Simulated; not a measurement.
# Refractive index and extinction of PtAs₂

Sperrylite (PtAs₂) in the cubic space group Pa3̄; a = 5.966 Å. The response was computed with PBE, from independent transitions between the bands, on a mesh of 4 × 4 × 4 k-points, with Gaussian lines of 0.17 eV full width. The curves follow from the dielectric function.

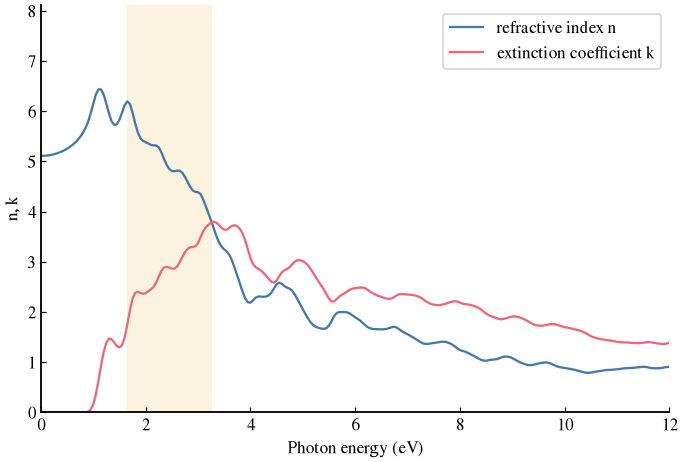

Visible light is shaded.

Weak waves in the curves can still stem from the k-mesh. Local fields are left out. The smallest gap of all, 0.52 eV on the mesh, is indirect; the weak absorption that sets in there needs phonons and is missing here. Two errors of the gap work against each other: PBE as a rule makes it too small, and leaving out spin–orbit coupling, which is sizeable for Pt, as a rule makes it too large.

The run (SCF and optical response, PBE, As2Pt, 12 atoms, k-mesh 4×4×4, cutoff 420 eV, dense mesh 4×4×4) took 2.6 min on 4 threads of Intel Xeon Platinum 8488C (Sapphire Rapids), shared host.
